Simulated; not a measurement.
## Vibrations at H_i in Cs2S (Pnma)

Aim: the vibrational modes that H_i brings to Cs2S (Pnma) at charge +1. Model: a cell of 24 host atoms with 1 H put in, relaxed beforehand.

Method: plane-wave PAW DFT, LDA; finite-displacement force constants among the atoms nearest to a defect, the others at rest.

### 1. The structure

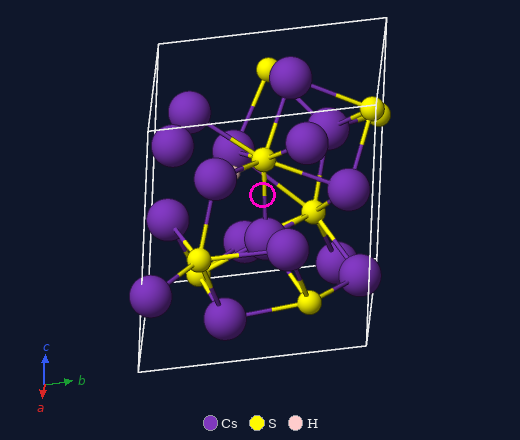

Start, viewed slightly off an axis; caesium purple, sulfur yellow, hydrogen pink. A ring marks the centre wherever it is empty. Bonds to atoms that aren't drawn are left out.

The cell holds 25 atoms: 16 Cs, 8 S and 1 H. Cell: a = 9.739 Å, b = 9.739 Å, c = 10.108 Å, α = 90.0°, β = 90.0°, γ = 115.6°. It derives from Cs2S (space group Pnma). Nearest the centre at fractional (0.478, 0.772, 0.264): H25 at 1.44 Å, S19 at 1.47 Å, Cs11 at 1.96 Å, Cs2 at 3.39 Å, Cs1 at 3.52 Å, Cs6 at 3.78 Å, Cs16 at 3.79 Å, Cs5 at 3.83 Å. The cell carries charge +1.

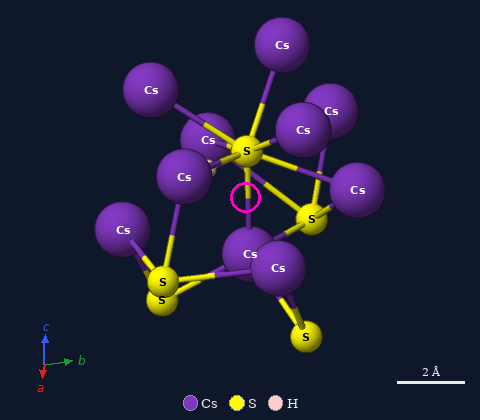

The atoms within 5 Å of the centre. A ring marks the centre wherever it is empty.

The cell's shortest repeat is 9.7 Å.

### 2. Vibrational modes, charge +1

Displacing only the atoms next to the defect is far cheaper than the whole cell and serves for modes that stay there; each atom costs up to six self-consistent solves.

The 7 atoms nearest to the defect's light atom are displaced in turn, the others stay at rest.

phon.qp1/input.yaml reads:

```yaml
crystal:
  lattice:
    - [8.24282101, 5.18628887, 0.0]
    - [-8.24282101, 5.18628887, 0.0]
    - [0.0, 0.0, 10.1080325]
  atoms:
    - { symbol: Cs, position: [0.08290772579, 0.62577979215, 0.31842408022] }
    - { symbol: Cs, position: [0.63555258382, 0.15650218989, 0.30095875917] }
    - { symbol: Cs, position: [0.37158525608, 0.87320801511, 0.70017270518] }
    - { symbol: Cs, position: [0.90030776249, 0.38113939576, 0.66326393632] }
    - { symbol: Cs, position: [0.3534084427, 0.35665228555, 0.16108689035] }
    - { symbol: Cs, position: [0.89228693677, 0.90690421052, 0.17159624208] }
    - { symbol: Cs, position: [0.12280072695, 0.10348359038, 0.81710313266] }
    - { symbol: Cs, position: [0.64706348822, 0.6354801059, 0.82561433992] }
    - { symbol: Cs, position: [0.04515805415, 0.68922763088, 0.92155790309] }
    - { symbol: Cs, position: [0.56072443278, 0.21912193874, 0.91129036644] }
    - { symbol: Cs, position: [0.45886296053, 0.7948106288, 0.07282862505] }
    - { symbol: Cs, position: [0.95194640501, 0.31289465969, 0.06494206905] }
    - { symbol: Cs, position: [0.31220446686, 0.43172350245, 0.5837561741] }
    - { symbol: Cs, position: [0.7959749992, 0.9688511604, 0.57189392737] }
    - { symbol: Cs, position: [0.21753544004, 0.04146102819, 0.41502175793] }
    - { symbol: Cs, position: [0.68756732668, 0.5686873017, 0.42763719368] }
    - { symbol: S, position: [-0.00853426553, 0.7622986827, 0.60842888371] }
    - { symbol: S, position: [0.52358345665, 0.24176843636, 0.58668416462] }
    - { symbol: S, position: [0.47307756323, 0.77154371672, 0.40883801859] }
    - { symbol: S, position: [1.02038540471, 0.25507027242, 0.37961790666] }
    - { symbol: S, position: [0.2578589031, 0.49792100455, 0.88492499891] }
    - { symbol: S, position: [0.75339304808, 1.00731339662, 0.89172775418] }
    - { symbol: S, position: [0.25803143253, -0.00614218816, 0.08937660829] }
    - { symbol: S, position: [0.7463429101, 0.51347497719, 0.11926030316] }
    - { symbol: H, position: [0.40531300123, 0.63675210278, 0.34309891041] }
  host:
    repeats: [1, 1, 1]
    atoms:
      - { symbol: Cs, position: [0.11027387, 0.63972613, 0.32482536] }
      - { symbol: Cs, position: [0.61027387, 0.13972613, 0.32482536] }
      # ... 22 more atoms of the perfect host
total_charge: 1
basis:
  ecutwfc: 420
  xc_grid: 2
hamiltonian:
  xc: lda
kpoints:
  mp_grid: { grid: [1, 1, 1] }
scf:
  occupations: { method: fermi_dirac, width: 0.01 }
  max_iter: 60
output: {}
checkpoint:
  read: "../qp1.relax_smeared.run"
  write: "../phon.qp1.run"
  compress: false
  write_wavefunctions: false
  write_every: 100000
phonons:
  supercell: [1, 1, 1]
  displaced_sites: [0, 4, 10, 12, 15, 18, 24]
```

Launch:

```sh
> dft run input.yaml --threads 4 --pin off --max-ram 7536MiB --backend cpu --events-out ev --progress --plain --runs-dir out
```

Numbers of over 12 decimals in the logs are rounded to 6 here.

Output:

```text
[... repeated set-up lines and file paths are left out, and long positions are rounded to six places ...]
Engine: dft, x86_64-unknown-linux-gnu
Pseudopotentials: kind: paw
Pseudopotential: Cs, paw, valence charge 9, recommended cutoff 420 eV (normal), Cs.paw
Pseudopotential: S, paw, valence charge 6, recommended cutoff 420 eV (normal), S.paw
Pseudopotential: H, paw, valence charge 1, recommended cutoff 420 eV (normal), H.paw
Functional definition: SPW92
  exchange = slater_x
  correlation = pw_c
Crystal: 25 atoms, lattice volume = 864.230 Å³
Basis set: ecut = 420 eV, 16951 PW (Γ), exchange–correlation on 144×144×144 points (8 copies of the dense FFT grid, shifted against one another)
Bands: 121, of which v1, the nominal top of the filled ones, is band 96 counted from 1 (95 counted from 0)
Symmetry: 1 space group operations
k-points: 1
Non-local potential: Cs, projectors of the file, l = 0: 3, l = 1: 2, l = 2: 2, l = 3: 2
Non-local potential: S, projectors of the file, l = 0: 2, l = 1: 2, l = 2: 2
Non-local potential: H, projectors of the file, l = 0: 2, l = 1: 1
PAW form: soft (Blöchl's): semilocal exchange-correlation on the pseudo side does not see the compensation charge
PAW frozen core: Cs, regenerated for the run's functional, and the local potential with it (the file was generated under x = pbe(κ = 0.804, μ = 0.219515), c = pbe(β = 0.066725))
PAW frozen core: S, regenerated for the run's functional, and the local potential with it (the file was generated under x = pbe(κ = 0.804, μ = 0.219515), c = pbe(β = 0.066725))
PAW one-centre angular grid: Cs, 194 points (default); XC on 64 Gauss nodes
PAW one-centre angular grid: S, 110 points (default); XC on 64 Gauss nodes
PAW one-centre angular grid: H, 110 points (default); XC on 64 Gauss nodes
Initial density: read from a saved state, or passed on in memory by an earlier SCF of this step, an earlier step, the calling program or the single point that the run made first
Initial wavefunctions: those read from a saved state, or passed on in memory by an earlier step or the calling program
Functional: x = slater, c = lda
iter 1 solved again at ethr=5.37e-12 eV; its pass at ethr=3.10e-3 eV (dr2=1.03e-8 eV) is discarded
SCF iter   1: F=—  HF=-95082.676397 eV  |F-HF|=—  |Δ(HF+E_count)|=         —  Δρ=8.05e-7  dr2=1.03e-8  ethr=5.37e-12  ⟨swp⟩=2.0  Hψ=341  notcnv=0
preconditioner: auto → Resta (q_TF=auto, 2.123 Å⁻¹)  ε∞=3.6  [insulator: Δε(μ)=2.083 eV  Ē_g=9.855 eV  σ=0.010 eV  W_gap=1.00  n_scr=144 (ndim 8)  ℏωp=16.0 eV  f_vac=0.001  D(μ)=0.00/eV (n_scr^D=0)  ε∞_Penn≈3.6]
SCF iter   2: F=—  HF=-95082.676397 eV  |F-HF|=—  |Δ(HF+E_count)|=  6.84e-10  Δρ=5.22e-7  dr2=4.58e-9  ethr=5.36e-12  ⟨swp⟩=1.0  Hψ=121  notcnv=0
SCF iter   3: F=-95082.676397 eV  HF=-95082.676397 eV  |F-HF|=2.91e-11  |Δ(HF+E_count)|=  6.11e-10  Δρ=5.76e-8  dr2=4.08e-11  ethr=1.00e-12  ⟨swp⟩=3.0  Hψ=552  notcnv=0
SCF 1 converged in 3 iterations: F = -95082.676397 eV  dr2 = 4.08e-11
[...]
SCF 2 converged in 7 iterations: F = -95082.676390 eV  dr2 = 1.64e-12
[...]
SCF 3 converged in 4 iterations: F = -95082.676394 eV  dr2 = 1.17e-12
[...]
SCF 4 converged in 7 iterations: F = -95082.676395 eV  dr2 = 1.24e-12
[...]
SCF 5 converged in 4 iterations: F = -95082.676390 eV  dr2 = 9.76e-13
[...]
SCF 6 converged in 7 iterations: F = -95082.676393 eV  dr2 = 8.01e-13
[...]
SCF 7 converged in 4 iterations: F = -95082.676393 eV  dr2 = 1.03e-12
[...]
SCF 8 converged in 7 iterations: F = -95082.676389 eV  dr2 = 1.72e-12
[...]
SCF 9 converged in 4 iterations: F = -95082.676391 eV  dr2 = 1.07e-12
[...]
SCF 10 converged in 7 iterations: F = -95082.676390 eV  dr2 = 1.37e-12
[...]
SCF 11 converged in 4 iterations: F = -95082.676389 eV  dr2 = 1.12e-12
[...]
SCF 12 converged in 7 iterations: F = -95082.676387 eV  dr2 = 1.66e-12
[...]
SCF 13 converged in 4 iterations: F = -95082.676389 eV  dr2 = 1.31e-12
[...]
SCF 14 converged in 7 iterations: F = -95082.676390 eV  dr2 = 1.71e-12
[...]
SCF 39 converged in 4 iterations: F = -95082.676391 eV  dr2 = 5.92e-13
[...]
SCF 40 converged in 7 iterations: F = -95082.676390 eV  dr2 = 1.79e-12
[...]
SCF 41 converged in 4 iterations: F = -95082.676388 eV  dr2 = 1.10e-12
[...]
SCF 42 converged in 7 iterations: F = -95082.676391 eV  dr2 = 2.60e-12
[...]
SCF 43 converged in 4 iterations: F = -95082.676388 eV  dr2 = 3.96e-13
SCF converged after 3 iterations
Free energy (F): -95082.676397 eV
Harris-Foulkes:  -95082.676397 eV  (|F-HF|=2.91e-11)
Internal energy: -95082.676397 eV  (E = F + TS)
E sigma→0 (E₀):  -95082.676397 eV
Fermi energy:    6.851324 eV
--- Per-component energies (eV) ---
  E_band       = -544.422038
  E_kinetic    = 3170.401614
  E_local      = -4031.278711  (includes V_loc(G=0)·N_el)
  E_nonlocal   = 757.753086
  E_hartree    = 1365.840430
  E_xc         = -3557.760638
  E_vxc        = -2757.925794  (∫ρ·V_xc dr)
  E_paw        = -82997.234870  (= ΣΔE_a)
  E_vpaw       = -415.051973  (= ΣTr[D̂ρ^β])
  E_aug_tail   = -0.001159  (compensation charges beyond the density's cutoff)
  E_ewald      = -9795.950630
  E_core_change = 5.554480  (= ΣΔE_core)
  E_smearing   = -0.000000  (= −TS)
  E_closure    = -0.000000  (closes the sum)
  E_deformation_potential = 13.694356  (in the stress; not in F)
  Σ components = -95082.676397   (vs F -95082.676397, Δ=0.00e0)
--- Forces (eV/Å), atoms counted from 1 ---
  atom   1  Cs    -0.00093028     0.00114130     0.00003908
  atom   2  Cs    -0.00053542    -0.00081836     0.00043339
  [... 2 atoms left out ...]
  atom   5  Cs    -0.00059322     0.00048321     0.00057922
  atom   6  Cs    -0.00016021    -0.00054679    -0.00014635
  [... 4 atoms left out ...]
  atom  11  Cs     0.00065489    -0.00042323    -0.00049781
  [... 2 atoms left out ...]
  atom  14  Cs     0.00036979    -0.00023917    -0.00041955
  [... 1 atom left out ...]
  atom  16  Cs    -0.00050249     0.00045937     0.00060522
  [... 2 atoms left out ...]
  atom  19  S      0.00655843    -0.00866653    -0.00494481
  [... 3 atoms left out ...]
  atom  23  S      0.00070881    -0.00062648    -0.00049753
  [... 1 atom left out ...]
  atom  25  H     -0.00517430     0.00830572     0.00548414
  max |Σ_I F_I| component: 4.48e-7 eV/Å
--- Band table (eV) ---
  k-point 0: bands = ["-15.7466", "-15.6579", "-15.6178", "-15.6019", [... 113 left out ...] "10.1889", "10.2424", "10.3917", "10.4252"]
--- Phonons: 42 displaced members + reference (amplitude 0.0025 Å, Σ member SCF iterations 232) ---
  symmetry images taken by strict's conditions (phonons.symmetry_images: auto; settled by no image being taken that strict refuses)
  force constants formed among 7 of 25 sites (Cs 0, Cs 4, Cs 10, Cs 12, Cs 15, S 18, H 24); the other 18 at rest. The modes move the named sites alone.
  the frequencies, the zero-point energy and the sums are of the block with the acoustic sum rule laid on its rows. Row sums over every site: 9.3e-5 eV/Å² at the most
  transpose residual: 1.3e-4 eV/Å²
  largest component of a force at the reference: 8.7e-3 eV/Å on a named site, 1.7e-3 eV/Å on a site at rest
  frequencies among the named sites at Γ of the cell (cm⁻¹): 41.46 46.98 53.17 54.16 56.21 57.61 60.12 62.40 65.74 66.89 70.66 72.05 74.68 76.78 86.65 116.71 131.81 146.86 279.51 401.34 2535.17
  unstable modes among the named sites: 0
  frequencies as built, with no sum rule (cm⁻¹): 41.46 46.98 53.17 54.16 56.21 57.61 60.12 62.40 65.74 66.89 70.66 72.05 74.68 76.78 86.65 116.71 131.80 146.86 279.50 401.34 2535.16
  zero-point energy: 0.282496 eV/cell   skipped modes (ω ≤ 0): 0
  not written: the harmonic force-constant file, the file of eigenvectors (these modes' are written with the force constants), the density of states and the dispersion, which are of every site
```

Run time: 52 s. Hardware: 4 threads of Intel Xeon Platinum 8488C (Sapphire Rapids), shared host; peak memory 0.82 GiB.

Reading the cycles: dr2 is the Hartree energy of the density residual (eV), the measure of convergence; HF is the Harris–Foulkes estimate of the energy, which meets the free energy F at convergence.

Frequencies (cm⁻¹): 41, 47, 53, 54, 56, 58, 60, 62, 66, 67, 71, 72, 75, 77, 87, 117, 132, 147, 280, 401, 2535.

The highest modes, neighbours within 0.3 cm⁻¹ together, with the atoms that hold the largest share of the mass-weighted motion:

| mode (cm⁻¹) | modes | mostly on | share |
| --- | --- | --- | --- |
| 2535 | 1 | H25 | 0.97 |
| 401 | 1 | H25 | 1.00 |
| 280 | 1 | H25 | 0.99 |
| 147 | 1 | S19 | 0.94 |
| 132 | 1 | S19 | 0.89 |
| 117 | 1 | S19 | 0.90 |
| 87 | 1 | 3 Cs atoms | 0.95 |
| 77 | 1 | 4 Cs atoms | 0.99 |
| 75 | 1 | 4 Cs atoms | 0.99 |
| 72 | 1 | 5 Cs atoms | 0.98 |
| 71 | 1 | 4 Cs atoms | 0.97 |
| 67 | 1 | 5 Cs atoms | 0.99 |

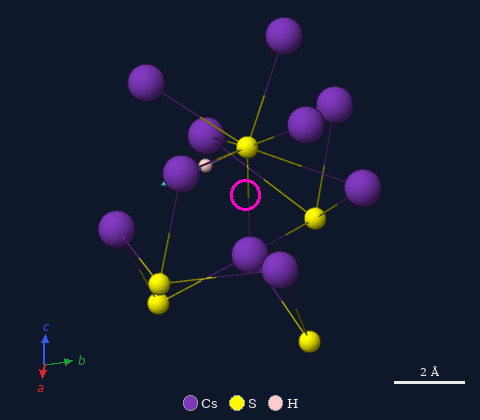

Displacements in the mode at 2535 cm⁻¹; arrows are exaggerated. A ring marks the centre wherever it is empty.

The same force constants with one atom's mass changed (harmonic; one of equivalent atoms and modes; a selection: the three modes with most weight on each atom were tried, and rows pass where the shift fits the atom's share). 0.113 u is the muon, whose zero-point motion makes the harmonic value poor.

| atom | mass (u) | new mass (u) | mode (cm⁻¹) | with the new mass (cm⁻¹) | old over new |
| --- | --- | --- | --- | --- | --- |
| H25 | 1.008 | 0.113 | 2535 | 7457 | 0.340 |
| H25 | 1.008 | 0.113 | 401 | 1194 | 0.336 |
| H25 | 1.008 | 0.113 | 280 | 829 | 0.337 |
| H25 | 1.008 | 2.014 | 2535 | 1820 | 1.393 |
| H25 | 1.008 | 2.014 | 401 | 285 | 1.410 |
| H25 | 1.008 | 2.014 | 280 | 199 | 1.405 |
| H25 | 1.008 | 3.016 | 2535 | 1509 | 1.680 |
| H25 | 1.008 | 3.016 | 401 | 233 | 1.722 |
| H25 | 1.008 | 3.016 | 280 | 164 | 1.707 |
| S19 | 32.060 | 33.968 | 147 | 143 | 1.028 |
| S19 | 32.060 | 33.968 | 132 | 128 | 1.026 |
| S19 | 32.060 | 33.968 | 117 | 114 | 1.026 |

### 3. Outcome

```
atoms displaced      : 7
highest modes        : 2535, 401, 280, 147 cm⁻¹
highest mode lies on : H25, share 0.97
```

In words: The highest mode among the displaced atoms lies at 2535 cm⁻¹, with a share of 0.97 on H25. More than 3 % above the host's highest zone-centre mode (216 cm⁻¹, from a linear-response run of the host's unit cell, which may be at another functional or a lower cutoff, so it is good to some per cent) lie 2535 cm⁻¹ (H25), 401 cm⁻¹ (H25), 280 cm⁻¹ (H25). A mode above the host's spectrum can't spread into the crystal, and holding atoms can only lower the highest mode, so that one is local unless the host has higher modes off the zone centre. In the relaxed cell the nearest neighbours of H25 are S19 at 1.36 Å, Cs13 at 3.03 Å and Cs11 at 3.07 Å. Deuterium moves the 2535 cm⁻¹ mode to 1820 cm⁻¹, a ratio of 1.393 against √2 = 1.414 for a hydrogen on a fixed wall. These values are harmonic: anharmonicity lowers a free stretch of hydrogen by some per cent, and for hydrogen in a short hydrogen bond or a bridge it is much larger. Limits: harmonic modes at zero temperature, the far atoms held, one cell of 25 atoms sampled at the zone centre, and LDA's own bond lengths, which move frequencies by a few per cent.

[Logs are printed without paths, hosts, clocks, repeated set-up lines and the standing remarks that a program may print on its own settings, such as how far it seeks lower states.]

[Hosts, paths, dates, database ids (printed as entryN), source tags and the programs' standing remarks are cut or masked in the printed files.]

[For some hosts the program warned that the k-mesh of the response run may be too coarse for force constants and the static dielectric constant; such warnings are not shown here.]
